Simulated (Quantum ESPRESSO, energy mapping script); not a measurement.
**NaFeO2: exchange against U, a fit and a prediction**

The largest fitted coupling of NaFeO2 was obtained at several values of U. Fit a simple law to all rows but one, and predict the row left out.

Calculated with Quantum ESPRESSO 7.5; PBE+U; plane waves, U on orthogonalised atomic orbitals unless named otherwise, collinear spin, no spin–orbit coupling.

The database entry behind the starting cell differs from later determinations by our own check (an axis about 1.0 % short against later determinations), so it need not match the best structure at ambient conditions.

### 1. The starting structure

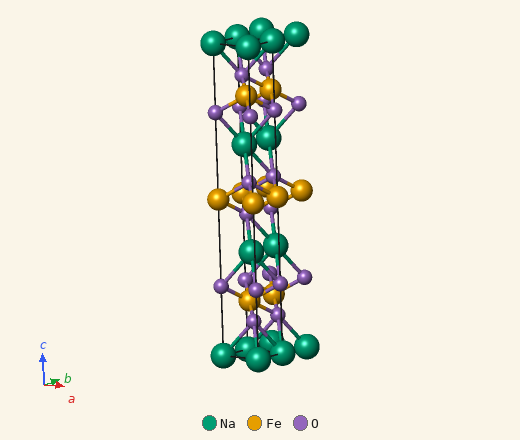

Start, viewed from a free direction; sodium teal, iron orange, oxygen purple. 1×2×1 cells are drawn. This picture shows the conventional cell, with its axes. Bonds to atoms that aren't drawn are left out. Some periodic images of atoms are drawn too.

Coordinates:

```cif
data_structure
_symmetry_space_group_name_H-M 'R-3m:H'
_symmetry_Int_Tables_number 166
_cell_length_a 3.0187
_cell_length_b 3.0187
_cell_length_c 15.9341
_cell_angle_alpha 90.000
_cell_angle_beta 90.000
_cell_angle_gamma 120.000
_cell_volume 125.75
loop_
_atom_site_label
_atom_site_type_symbol
_atom_site_symmetry_multiplicity
_atom_site_Wyckoff_symbol
_atom_site_fract_x
_atom_site_fract_y
_atom_site_fract_z
_atom_site_occupancy
Na1 Na 3 a 0.00000 0.00000 0.00000 1
Fe1 Fe 3 b 0.66667 0.33333 0.83333 1
O1 O 6 c 0.00000 0.00000 0.77800 1
```

The potential files are GBRV's for PBE; pw.x takes the functional from them. The tables below number the atoms in the order of the source structure, while pw.in lists the atoms with a U first.

### 2. One run of the series

pw.in reads:

```
&control
  calculation = 'scf'
  prefix = 'pw'
  outdir = './tmp/'
  pseudo_dir = './pseudo/'
  verbosity = 'low'
/
&system
  ibrav = 0
  nat = 8
  ntyp = 4
  ecutwfc = 45
  ecutrho = 360
  nbnd = 50
  occupations = 'smearing'
  smearing = 'fd'
  degauss = 0.00367493
  nspin = 2
  starting_magnetization(1) = 0.2500
  starting_magnetization(2) = -0.2500
/
&electrons
  conv_thr = 2.0e-08
  electron_maxstep = 120
  mixing_beta = 0.3
  mixing_mode = 'plain'
/
ATOMIC_SPECIES
  Fe1 55.8450 Fe.upf
  Fe2 55.8450 Fe.upf
  Na 22.9898 Na.upf
  O 15.9990 O.upf
CELL_PARAMETERS angstrom
  -3.01873774 0.00000000 0.00000000
  0.00000000 5.22860715 0.00000000
  1.50936887 -0.87143452 -5.31135646
ATOMIC_POSITIONS crystal
  Fe1 0.25000000 0.75000000 0.50000000
  Fe2 0.75000000 0.25000000 0.50000000
  Na 0.00000000 0.00000000 0.00000000
  Na 0.50000000 0.50000000 0.00000000
  O 0.83300000 0.61100000 0.66600000
  O 0.33300000 0.11100000 0.66600000
  O 0.66700000 0.88900000 0.33400000
  O 0.16700000 0.38900000 0.33400000
K_POINTS automatic
  7 4 7 0 0 0
HUBBARD {ortho-atomic}
U Fe1-3d 1.12
U Fe2-3d 1.12
```

Started as:

```
$ OMP_NUM_THREADS=1 mpirun -n 4 pw.x -nk 4 -in pw.in > pw.out
```

Log:

```text
Program PWSCF v.7.5 starts
[...]
unit-cell volume          =     565.7355 (a.u.)^3
     number of atoms/cell      =            8
[...]
number of electrons       =        74.00
     number of Kohn-Sham states=           50
     kinetic-energy cutoff     =      45.0000  Ry
     charge density cutoff     =     360.0000  Ry
     scf convergence threshold =      2.0E-08
[...]
xc contribution           =    -117.04401530 Ry
     ewald contribution        =    -474.90424145 Ry
     Hubbard energy            =       0.07053262 Ry
     total magnetization       =    -0.00 Bohr mag/cell
     absolute magnetization    =     8.37 Bohr mag/cell
     convergence has been achieved in  14 iterations
=------------------------------------------------------------------------------=
   JOB DONE.
=------------------------------------------------------------------------------=
[key lines of the parts left out:]
!    total energy              =    -820.65412140 Ry
the Fermi energy is    10.5184 ev
```

The job ended after 2.1 min (4 MPI ranks of Arm Neoverse V1, shared host; peak memory 0.97 GiB).

At each step 3 orders with opposed moments are measured from the parallel order and fitted to E = −Σ J e·e over ordered pairs of unit vectors. The series follows the Fe–Fe pairs, 3.02 Å apart in the run shown.

### 3. The series

| U (eV) | J (meV) | largest moment (μB) | J with one more shell (meV) |
| --- | --- | --- | --- |
| 1.12 | -29.2 | 3.66 | -29.2 |
| 2.25 | -20.1 | 3.86 | -20.1 |
| 3.38 | -14.8 | 3.90 | -14.8 |
| 4.5 | -11.3 | 3.94 | -11.3 |
| 5.62 | ? | ? | ? |
| 6.75 | -7.05 | 4.01 | -7.04 |
| 7.88 | -5.65 | 4.04 | -5.64 |

J comes from the fit that keeps an equation to spare; the last column shows the longer fit to the same energies.

Wanted: J at U = 5.62.

### 4. The fit

The simplest form of superexchange, t²/(U + Δ), with Δ an offset, makes 1/|J| a straight line in U. Fitted as straight lines, ln|J| holds these rows better than 1/|J|, so take it as an empirical form: ln|J| = a + b U.

| x | y | x − x̄ | y − ȳ | fit |
| --- | --- | --- | --- | --- |
| 1.12 | 3.374 | -3.19 | 0.844 | 3.290 |
| 2.25 | 3.001 | -2.06 | 0.471 | 3.021 |
| 3.38 | 2.695 | -0.933 | 0.165 | 2.752 |
| 4.5 | 2.425 | 0.187 | -0.105 | 2.485 |
| 6.75 | 1.953 | 2.44 | -0.577 | 1.950 |
| 7.88 | 1.732 | 3.57 | -0.798 | 1.681 |

With x̄ = 4.313 and ȳ = 2.530, least squares gives b = Σ(x − x̄)(y − ȳ)/Σ(x − x̄)² = -0.2379 and a = ȳ − b x̄ = 3.556. At x = 5.62 the line gives y = 2.219, so J = -9.20 meV.

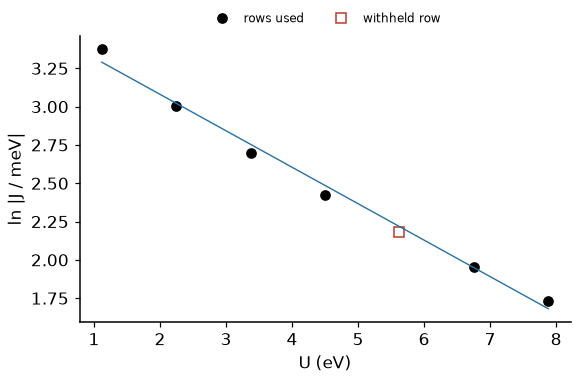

The straight-line fit, with the withheld step beside it.

### 5. Outcome

```json
{
 "J predicted by the fit": "-9.20 meV",
 "J of the withheld step": "-8.88 meV"
}
```

The fit predicts -9.20 meV and the withheld step gave -8.88 meV, a miss of 0.32 meV. The line holds the rows used within 9 % of the largest J, so the law is only rough over this range. J shrinks by a factor of 1.27 for each eV of U on average over this range. The orders cannot split some shells, so J is a sum: the value at 3.02 Å holds J(3.02) + J(5.23) + 2 J(7.99) and the value at 5.59 Å holds J(5.59) + 2 J(7.03). At 1 of 7 steps the fit of the energies is itself in doubt, for one or more of these reasons: some orders are gapless and others have a gap. The series was picked because its coupling changes steadily.

[Logs and program files are shortened in this print: banners, set-up blocks, solver, clock and traceback lines can be left out without a mark of their own.]

[Logs are printed without paths, hosts, clocks, repeated set-up lines and the standing remarks that a program may print on its own settings, such as how far it seeks lower states.]

[Hosts, paths, dates, database ids (printed as entryN), source tags and the programs' standing remarks are cut or masked in the printed files.]

[Where a cell is said to come from a database of computed structures, the database is the Materials Project.]
